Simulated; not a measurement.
# Si: why a crystal expands when it is heated

Si (space group Fd3̄m, No. 227). Phonons at six volumes (LDA, Quantum ESPRESSO) give the vibrational free energy that is added to the static energy. Triangles mark the minima; the curves are shifted so that they don't overlap.

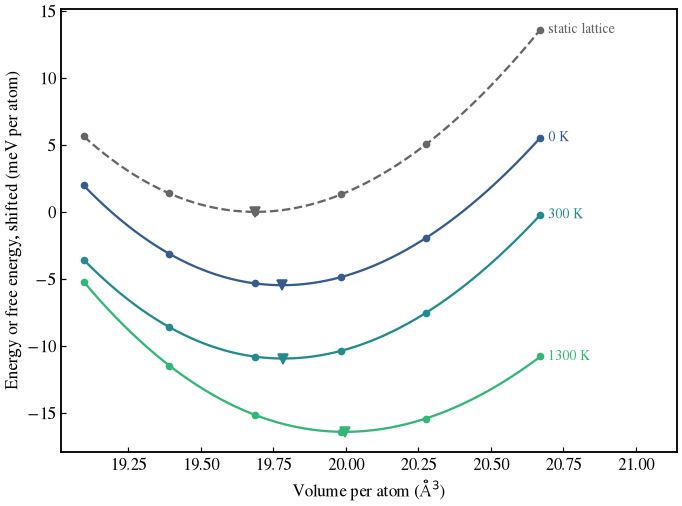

Zero-point vibrations alone move the best volume from 19.69 to 19.78 Å³ per atom, by 0.46 %. At 1300 K the minimum lies at 20.00 Å³, 1.1 % above that at 0 K. Where phonons soften on expansion, a larger volume gains entropy, and with temperature that outweighs the elastic cost.

The crystal structure behind this run, an ordinary form of Si, was measured under non-ambient conditions.

Values given without a source come from calculations.

Measured cost of this study's runs, whether or not they are used above (Quantum ESPRESSO's pw.x, LDA, Si, cutoff 40 Ry), all on 8 MPI ranks of Arm Neoverse N1, shared host:

| run | atoms | k-mesh | supercell | runs | wall time |
| --- | --- | --- | --- | --- | --- |
| SCF | 2 | 6×6×6 | – | 1 | 1.7 s |
| cell relaxation | 2 | 10×10×10 | – | 1 | 7.7 s |
| SCF | 2 | 12×12×12 | – | 6 | 3.2 to 3.6 s each |
| SCF | 54 in the unit cell | 3×3×3 | 3×3×3 | 6 | 21 to 24 min each |

[This study's Quantum ESPRESSO runs used version 7.5.]
